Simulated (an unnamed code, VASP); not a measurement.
# BaTiO3 in two plane-wave programs

Wanted: the spread between two codes on one cell, functional and k mesh. The cell is taken from a series of runs on this material, whose earlier steps may have relaxed or scaled it; both programs get it as it stands.

Calculated with the unnamed code; plane waves, with VASP 6.6.1 beside it; single point at LDA and single point at BLYP.

## (1) Set-up

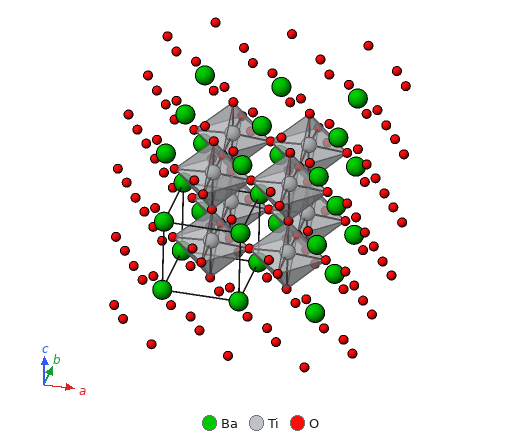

The cell as given, slightly off an axis (barium green, titanium light grey, oxygen red). 2×2×2 cells are drawn. Some periodic images of atoms are drawn too.

## (2) VASP: single point, LDA

With cell and atoms fixed, the geometry can't cause a difference; cores, projectors, grids and the points listed under the comparison can.

Lines of VASP's logs that name or quote its potential files are left out.

INCAR

```
SYSTEM = BaTiO3
PREC = Accurate
ENCUT = 520
EDIFF = 1E-06
NELM = 100
ISMEAR = 0
SIGMA = 0.02
LREAL = .FALSE.
ALGO = Normal
GGA = PW92
NBANDS = 26
LASPH = .TRUE.
LORBIT = 11
LWAVE = .FALSE.
LCHARG = .FALSE.
KPAR = 2
ISIF = 2
```

POSCAR

```
BaTiO3
1.0
    3.9904800000      0.0000000000      0.0000000000
    0.0000000000      3.9904800000      0.0000000000
    0.0000000000      0.0000000000      4.0230300000
Ba Ti O
1 1 3
Direct
    0.0000000000      0.0000000000      0.0000000000
    0.5000000000      0.5000000000      0.5220000000
    0.5000000000      0.5000000000      0.9790000000
    0.5000000000      0.0000000000      0.4880000000
    0.0000000000      0.5000000000      0.4880000000
```

KPOINTS

```
Automatic mesh
0
Gamma
4 4 4
0 0 0
```

Potentials, in the order of the species: Ba_sv, Ti_sv and O (LDA family, release 64).

On the command line:

```
$ mpirun -np 2 vasp_std
```

Numbers of over 12 decimals in the logs are rounded to 6 here.

Output:

```text
[banner, memory and clock lines left out]
running    2 mpi-ranks, on    1 nodes
 distrk:  each k-point on    1 cores,    2 groups
 distr:  one band on    1 cores,    1 groups

 POSCAR found type information on POSCAR BaTiO
 POSCAR found :  3 types and       5 ions
|                                                                             |
|               ----> ADVICE to this user running VASP <----                  |
|                                                                             |
|     You enforced a specific xc type in the INCAR file but a different       |
|     [... a line on the potential file left out ...]
|     I HOPE YOU KNOW WHAT YOU ARE DOING!                                     |
|                                                                             |

 LDA part: xc-table for (Slater(with rela. corr.)+PW92), standard interpolation
 POSCAR, INCAR and KPOINTS ok, starting setup
 FFT: planning ... GRIDC
 FFT: planning ... GRID_SOFT
 FFT: planning ... GRID
 WAVECAR not read
 entering main loop
       N       E                     dE             d eps       ncg     rms          rms(c)
DAV:   1     0.437723247447E+03    0.43772E+03   -0.21272E+04   936   0.167E+03
DAV:   2    -0.961249918518E+01   -0.44734E+03   -0.43358E+03  1118   0.454E+02
DAV:   3    -0.526712246038E+02   -0.43059E+02   -0.42824E+02  1330   0.138E+02
DAV:   4    -0.545701128382E+02   -0.18989E+01   -0.18965E+01  1374   0.258E+01
DAV:   5    -0.546305743148E+02   -0.60461E-01   -0.60450E-01  1302   0.342E+00    0.230E+01
DAV:   6    -0.445394294679E+02    0.10091E+02   -0.65074E+01  1330   0.715E+01    0.104E+01
DAV:   7    -0.443514190758E+02    0.18801E+00   -0.11542E+01  1204   0.255E+01    0.681E+00
DAV:   8    -0.441311143278E+02    0.22030E+00   -0.95597E-01  1176   0.922E+00    0.287E+00
DAV:   9    -0.441450289839E+02   -0.13915E-01   -0.25381E-01  1304   0.350E+00    0.125E+00
DAV:  10    -0.441283555221E+02    0.16673E-01   -0.88380E-02  1158   0.324E+00    0.357E-01
DAV:  11    -0.441276174860E+02    0.73804E-03   -0.58420E-03  1328   0.582E-01    0.690E-02
DAV:  12    -0.441274944449E+02    0.12304E-03   -0.44738E-04  1108   0.189E-01    0.425E-02
DAV:  13    -0.441274659873E+02    0.28458E-04   -0.16147E-04  1266   0.118E-01    0.166E-02
DAV:  14    -0.441274596412E+02    0.63461E-05   -0.40795E-05  1460   0.532E-02    0.406E-03
DAV:  15    -0.441274597442E+02   -0.10298E-06   -0.28972E-06   954   0.118E-02
   1 F= -.44127460E+02 E0= -.44127460E+02  d E =-.156448E-68
```

Parts of OUTCAR (step 2):

```text
ion  position               nearest neighbor table
   1  0.000  0.000  0.000-   4 2.80   5 2.80   5 2.80   4 2.80   3 2.82   3 2.82   3 2.82   3 2.82
                             4 2.87   5 2.87   4 2.87   5 2.87   2 3.41   2 3.41   2 3.41   2 3.41
   2  0.500  0.500  0.522-   3 1.84   4 2.00   5 2.00   4 2.00   5 2.00   3 2.18   1 3.41   1 3.41
                             1 3.41   1 3.41   1 3.52   1 3.52   1 3.52   1 3.52
   3  0.500  0.500  0.979-   2 1.84   2 2.18   1 2.82   1 2.82   1 2.82   1 2.82
   4  0.500  0.000  0.488-   2 2.00   2 2.00   1 2.80   1 2.80   1 2.87   1 2.87
   5  0.000  0.500  0.488-   2 2.00   2 2.00   1 2.80   1 2.80   1 2.87   1 2.87

  LATTYP: Found a simple tetragonal cell.
 ALAT       =     3.9904800000
 C/A-ratio  =     1.0081569135

 Subroutine GETGRP returns: Found  8 space group operations
 (whereof  8 operations were pure point group operations)

The static configuration has the point symmetry C_4v.

 Found     18 irreducible k-points:

   k-points           NKPTS =     18   k-points in BZ     NKDIM =     18   number of bands    NBANDS=     26

   dimension x,y,z NGX =    30 NGY =   30 NGZ =   30
   dimension x,y,z NGXF=    60 NGYF=   60 NGZF=   60

   ENCUT  =  520.0 eV  38.22 Ry    6.18 a.u.   7.42  7.42  7.48*2*pi/ulx,y,z

   NELECT =      40.0000    total number of electrons

 k-points in reciprocal lattice and weights: Automatic mesh
   0.00000000  0.00000000  0.00000000       0.016
   0.25000000  0.00000000  0.00000000       0.062
   0.50000000  0.00000000  0.00000000       0.031
   0.25000000  0.25000000  0.00000000       0.062
   0.50000000  0.25000000  0.00000000       0.062
   0.50000000  0.50000000  0.00000000       0.016
   0.00000000  0.00000000  0.25000000       0.031
   0.25000000  0.00000000  0.25000000       0.125
   0.50000000  0.00000000  0.25000000       0.062
[...]
0.50000000  0.25000000  0.50000000       0.062
   0.50000000  0.50000000  0.50000000       0.016

 average (electrostatic) potential at core
       1 -32.2244       2 -76.9556       3 -71.0211       4 -70.7839       5 -70.7839

 E-fermi :   3.8546

 k-point     1 :       0.0000    0.0000    0.0000
  band No.  band energies     occupation
    ...
     16       2.1843      2.00000
     17       2.4131      2.00000
     18       3.1619      2.00000
     19       3.2267      2.00000
     20       3.2267      2.00000
     21       5.3081      0.00000
     22       5.6950      0.00000
     23       5.6950      0.00000
     24       7.6800      0.00000
     25       7.8651      0.00000
    ...

 k-point     2 :       0.2500    0.0000    0.0000
  band No.  band energies     occupation
    ...
     16       1.8392      2.00000
     17       2.0451      2.00000
     18       2.3163      2.00000
     19       2.7749      2.00000
     20       2.9309      2.00000
     21       5.7513      0.00000
     22       6.3037      0.00000
     23       6.3460      0.00000
     24       7.8149      0.00000
     25       8.8599      0.00000
    ...

 k-point     3 :       0.5000    0.0000    0.0000
  band No.  band energies     occupation
    ...
     16       1.5968      2.00000
     17       1.7246      2.00000
     18       1.8915      2.00000
     19       2.4580      2.00000
     20       2.6321      2.00000
     21       5.8282      0.00000
     22       7.0893      0.00000
     23       7.1610      0.00000
     24       7.7901      0.00000
     25       9.4873      0.00000
    ...

  Total       -2.3839686     -2.3839686     -1.3575188      0.0000000      0.0000000      0.0000000
  in kB      -59.6221399    -59.6221399    -33.9510237      0.0000000      0.0000000      0.0000000
  external PRESSURE =     -51.0651012 kB  Pullay stress =       0.0000000 kB

  energy-cutoff  :      520.00
  volume of cell :       64.06
      direct lattice vectors                 reciprocal lattice vectors
     3.990480000  0.000000000  0.000000000     0.250596419  0.000000000  0.000000000
     0.000000000  3.990480000  0.000000000     0.000000000  0.250596419  0.000000000
     0.000000000  0.000000000  4.023030000     0.000000000  0.000000000  0.248568865

 POSITION                                       TOTAL-FORCE (eV/Angst)
 -----------------------------------------------------------------------------------
      0.00000      0.00000      0.00000         0.000000      0.000000      0.158290
      1.99524      1.99524      2.10002        -0.000000     -0.000000     -0.101612
      1.99524      1.99524      3.93855        -0.000000     -0.000000     -0.103621
      1.99524      0.00000      1.96324         0.000000      0.000000      0.023471
      0.00000      1.99524      1.96324         0.000000      0.000000      0.023471
 -----------------------------------------------------------------------------------
    total drift:                                0.000000      0.000000      0.000421

  FREE ENERGIE OF THE ION-ELECTRON SYSTEM (eV)
  ---------------------------------------------------
  free  energy   TOTEN  =       -44.1274597442 eV

  energy  without entropy=      -44.1274597442  energy(sigma->0) =      -44.12745974

 total charge
# of ion       s       p       d       tot
------------------------------------------
    1        2.005   5.636   0.338   7.980
    2        2.221   6.283   1.776  10.280
    3        1.557   3.451   0.000   5.008
    4        1.551   3.448   0.000   4.999
    5        1.551   3.448   0.000   4.999
--------------------------------------------------
tot          8.886  22.265   2.115  33.266

[... 3 further parts left out ...]
```

This run has no spin polarisation, although Ti can carry a moment. Harder data sets than Ba_sv exist (the GW ones), and pressures, volumes and forces can shift noticeably with them.

## (3) the unnamed code: single point, LDA

The unnamed code runs on its default PAW (the set named soft_2) files.

The same cell, functional (in two slightly different forms), mesh and smearing now go to the unnamed code, which takes its cutoff from its data sets.

input.yaml

```yaml
crystal:
  lattice:
    - [3.99048, 0.0, 0.0]
    - [0.0, 3.99048, 0.0]
    - [0.0, 0.0, 4.02303]
  atoms:
    - { symbol: Ba, position: [0.0, 0.0, 0.0] }
    - { symbol: Ti, position: [0.5, 0.5, 0.522] }
    - { symbol: O, position: [0.5, 0.5, 0.979] }
    - { symbol: O, position: [0.5, 0.0, 0.488] }
    - { symbol: O, position: [0.0, 0.5, 0.488] }
hamiltonian:
  xc: lda
  pseudopotentials: { kind: paw }
kpoints:
  mp_grid: { grid: [4, 4, 4] }
  band_path:
    path:
      - [0.0, 0.0, 0.0]
      - [0.0, 0.13333, 0.0]
      - [0.0, 0.3, 0.0]
      - [0.0, 0.46667, 0.0]
      - [0.1, 0.5, 0.0]
      - [0.26667, 0.5, 0.0]
      - [0.43333, 0.5, 0.0]
      - [0.43333, 0.43333, 0.0]
      - [0.26667, 0.26667, 0.0]
      - [0.1, 0.1, 0.0]
      - [0.0, 0.0, 0.03333]
      - [0.0, 0.0, 0.2]
      - [0.0, 0.0, 0.36667]
      - [0.0, 0.0, 0.5]
      - [0.0, 0.16667, 0.5]
      - [0.0, 0.3, 0.5]
      - [0.0, 0.46667, 0.5]
      - [0.1, 0.5, 0.5]
      - [0.26667, 0.5, 0.5]
      - [0.43333, 0.5, 0.5]
      - [0.5, 0.5, 0.5]
      - [0.43333, 0.43333, 0.5]
      - [0.26667, 0.26667, 0.5]
      - [0.1, 0.1, 0.5]
      - [0.0, 0.5, 0.03333]
      - [0.0, 0.5, 0.2]
      - [0.0, 0.5, 0.36667]
      - [0.5, 0.5, 0.0]
      - [0.5, 0.5, 0.16667]
      - [0.5, 0.5, 0.33333]
      - [0.5, 0.5, 0.5]
    npoints: 1
scf:
  occupations: { method: gaussian, width: 0.02 }
  n_extra_bands: 8
output:
  forces: true
  stress: true
  eigenvalues: true
  write_density: true
  write_potential: true
  elf: true
  volumetric_format: npy
```

On the command line:

```
$ dft run input.yaml --threads 2 --pin off --max-ram 4608MiB --backend cpu --events-out ev --progress --plain --runs-dir out
```

Output:

```text
scf.n_extra_bands = 8 over 20 filled bands (N_el = 40.0): the run solves 28 bands
Engine: dft, aarch64-unknown-linux-gnu
Pseudopotentials: kind: paw
Pseudopotential: Ba, paw, valence charge 10, recommended cutoff 420 eV (normal), Ba.paw
Pseudopotential: Ti, paw, valence charge 12, recommended cutoff 420 eV (normal), Ti.paw
Pseudopotential: O, paw, valence charge 6, recommended cutoff 420 eV (normal), O.paw
Functional definition: SPW92
  exchange = slater_x
  correlation = pw_c
Crystal: 5 atoms, lattice volume = 64.062 Å³
Basis set: ecut = 420 eV, 1245 PW (Γ)
Bands: 28, of which v1, the nominal top of the filled ones, is band 20 counted from 1 (19 counted from 0)
Symmetry: 8 space group operations
Space group: P4mm (ITA 99), of the structure as read, at distance tolerance 4.0e-5 Å
k-points: 18 of 64 (time reversal used)
Non-local potential: Ba, projectors of the file, l = 0: 3, l = 1: 2, l = 2: 2, l = 3: 2
Non-local potential: Ti, projectors of the file, l = 0: 3, l = 1: 2, l = 2: 3, l = 3: 1
Non-local potential: O, projectors of the file, l = 0: 2, l = 1: 2, l = 2: 1
PAW form: soft (Blöchl's): semilocal exchange-correlation on the pseudo side does not see the compensation charge
PAW frozen core: Ba, regenerated for the run's functional, and the local potential with it (the file was generated under x = pbe(κ = 0.804, μ = 0.219515), c = pbe(β = 0.066725))
PAW frozen core: Ti, regenerated for the run's functional, and the local potential with it (the file was generated under x = pbe(κ = 0.804, μ = 0.219515), c = pbe(β = 0.066725))
PAW frozen core: O, regenerated for the run's functional, and the local potential with it (the file was generated under x = pbe(κ = 0.804, μ = 0.219515), c = pbe(β = 0.066725))
PAW one-centre angular grid: Ba, 194 points (default); XC on 64 Gauss nodes
PAW one-centre angular grid: Ti, 590 points (default); XC on 64 Gauss nodes
PAW one-centre angular grid: O, 110 points (default); XC on 64 Gauss nodes
Initial density: superposition of atomic densities (neutral atoms: chi_scale 0, normalization atom), corrected by the library's trained network
Initial wavefunctions: pseudopotential atomic-orbital guess
Functional: x = slater, c = lda
SCF iter   1: F=—  HF=-9904.473157 eV  |F-HF|=—  |Δ(HF+E_count)|=         —  Δρ=1.88e-2  dr2=2.18e-1  ethr=1.77e-3  ⟨swp⟩=7.2  Hψ=2658  notcnv=0
preconditioner: auto → Resta (q_TF=auto, 2.522 Å⁻¹)  ε∞=5.0  [insulator: Δε(μ)=1.513 eV  Ē_g=13.115 eV  σ=0.020 eV  W_gap=1.00  n_scr=18 (ndim 8)  ℏωp=26.2 eV  f_vac=0.000  D(μ)=0.00/eV (n_scr^D=0)  ε∞_Penn≈5.0]
SCF iter   2: F=—  HF=-9904.434182 eV  |F-HF|=—  |Δ(HF+E_count)|=   3.90e-2  Δρ=6.84e-3  dr2=3.61e-2  ethr=5.46e-4  ⟨swp⟩=2.7  Hψ=856  notcnv=0  defer=51
SCF iter   3: F=—  HF=-9904.428471 eV  |F-HF|=—  |Δ(HF+E_count)|=   5.71e-3  Δρ=1.84e-3  dr2=2.72e-3  ethr=9.02e-5  ⟨swp⟩=2.4  Hψ=731  notcnv=0  defer=52
SCF iter   4: F=—  HF=-9904.427938 eV  |F-HF|=—  |Δ(HF+E_count)|=   5.33e-4  Δρ=2.01e-4  dr2=2.92e-5  ethr=6.80e-6  ⟨swp⟩=2.0  Hψ=736  notcnv=0  defer=52
SCF iter   5: F=—  HF=-9904.427929 eV  |F-HF|=—  |Δ(HF+E_count)|=   8.87e-6  Δρ=4.61e-5  dr2=1.50e-6  ethr=7.30e-8  ⟨swp⟩=2.4  Hψ=756  notcnv=0  defer=52
SCF iter   6: F=-9904.427929 eV  HF=-9904.427929 eV  |F-HF|=1.40e-8  |Δ(HF+E_count)|=   4.13e-7  Δρ=6.47e-6  dr2=2.47e-8  ethr=2.50e-10  ⟨swp⟩=14.2  Hψ=4238  notcnv=0
SCF 1 converged in 6 iterations: F = -9904.427929 eV  dr2 = 2.47e-8
  Residual-converged pass: ⟨swp⟩=1.0  Hψ=576  notcnv=0  max |occ|·‖R‖ = 7.0e-9 eV (tolerance 1.0e-8 eV)  dr2=2.47e-8  dr2_onsite=9.06e-10  max |Δocc| = 0.0e0
  greatest PAW one-centre occupation: 0.999 electrons in one spin orbital (limit 2), on the Ti atom at site 1 (counted from 0), in its partial waves of l = 0
NSCF: frozen V_eff on 31 k-points
SCF converged after 6 iterations
Free energy (F): -9904.427929 eV
Harris-Foulkes:  -9904.427929 eV  (|F-HF|=1.40e-8)
Internal energy: -9904.427929 eV  (E = F + TS)
E sigma→0 (E₀):  -9904.427929 eV
Fermi energy:    10.900840 eV
--- Per-component energies (eV) ---
  E_band       = -149.093071
  E_kinetic    = 965.651582
  E_local      = -2109.466051  (includes V_loc(G=0)·N_el)
  E_nonlocal   = 216.189441
  E_hartree    = 818.301740
  E_xc         = -484.981875
  E_vxc        = -542.284150  (∫ρ·V_xc dr)
  E_paw        = -6494.852989  (= ΣΔE_a)
  E_vpaw       = -315.795187  (= ΣTr[D̂ρ^β])
  E_aug_tail   = 0.007575  (compensation charges beyond the density's cutoff)
  E_ewald      = -2816.176581
  E_core_change = 0.899230  (= ΣΔE_core)
  E_smearing   = -0.000000  (= −TS)
  E_closure    = 0.000000  (closes the sum)
  Σ components = -9904.427929   (vs F -9904.427929, Δ=0.00e0)
--- Forces (eV/Å), atoms counted from 1 ---
  atom   1  Ba     0.00000000    -0.00000000     0.17420325
  atom   2  Ti    -0.00000000    -0.00000000    -0.00540816
  atom   3  O     -0.00000000    -0.00000000    -0.19994032
  atom   4  O      0.00000000     0.00000000     0.01559972
  atom   5  O     -0.00000000     0.00000000     0.01559972
  max |Σ_I F_I| component: 5.42e-5 eV/Å
--- Stress (GPa, compression-positive) ---
       -7.894792       0.000000      -0.000000
        0.000000      -7.894792       0.000000
       -0.000000       0.000000      -5.557706
  P = ⅓ Tr σ = -7.1158 GPa (-71.158 kbar)
--- Band table (eV; the first three rows and the last of 18) ---
  k-point 0: bands = [... 16 lower, 8.8027, 9.6081, 9.6696, 9.6696, 11.7840, 12.1629, 12.1629, 14.1548, ... 4 higher]
  k-point 1: bands = [... 16 lower, 8.3815, 8.7085, 9.4926, 9.4926, 11.8492, 12.9494, 12.9494, 14.1519, ... 4 higher]
  k-point 2: bands = [... 16 lower, 8.0286, 8.0660, 9.3313, 9.3313, 11.9172, 13.6566, 13.6566, 14.1526, ... 4 higher]
  k-point 17: bands = [... 16 lower, 7.6204, 9.8442, 9.8442, 10.0177, 14.2313, 14.2470, 14.2470, 16.4749, ... 4 higher]
```

Elapsed: 7 s, on 2 threads of Arm Neoverse N1, shared host; peak memory 0.35 GiB.

## (4) Comparison

Known differences besides the PAW data sets themselves: the cutoff is 420 eV in the unnamed code and 520 eV in VASP; the unnamed code makes its cores anew for this functional, VASP keeps those of its LDA data sets. Total energies have different zeros and are not compared.

The two programs side by side:

```csv
quantity,unnamed code,VASP,difference
pressure (GPa),-7.12,-5.11,-2.01
gap on the k mesh (eV),1.766,1.698,+0.068
```

Forces (eV/Å; atoms numbered as in POSCAR):

| atom | unnamed code x, y, z | VASP x, y, z |
| --- | --- | --- |
| Ba1 | 0.000, 0.000, 0.174 | 0.000, 0.000, 0.158 |
| Ti2 | 0.000, 0.000, -0.005 | 0.000, 0.000, -0.102 |
| O3 | 0.000, 0.000, -0.200 | 0.000, 0.000, -0.104 |
| O4 | 0.000, 0.000, 0.016 | 0.000, 0.000, 0.023 |
| O5 | 0.000, 0.000, 0.016 | 0.000, 0.000, 0.023 |

The forces differ by 36 meV/Å r.m.s., which is 63.3 % of the r.m.s. force of 0.06 eV/Å (both taken over all components). The unnamed code's pressure holds a Pulay correction of 0.75 GPa; VASP's holds none.

## (5) Further runs

The difference is large enough to ask for its cause, so further runs change the set-up of one program at a time, as the table lists.

```
                                                                                                                run  r.m.s. force difference (meV/Å)
                                                                                                           as above                               36
                                                                  VASP with GGA = CA, the Perdew-Zunger form of LDA                               40
VASP with the data sets Ba_sv_GW, Ti_sv_GW and O_GW, a cutoff of 670 eV and GGA = CA, the Perdew-Zunger form of LDA                               16
      VASP with the data sets Ba_sv, Ti_sv and O_h, a cutoff of 1230 eV and GGA = CA, the Perdew-Zunger form of LDA                               29
```

[end of part 1 of 2]

[Lines on the potential files, build, host, timing and source positions are cut from VASP's logs without a mark.]

[Logs are printed without paths, hosts, clocks, repeated set-up lines and the standing remarks that a program may print on its own settings, such as how far it seeks lower states.]

[Hosts, paths, dates, database ids (printed as entryN), source tags and the programs' standing remarks are cut or masked in the printed files.]
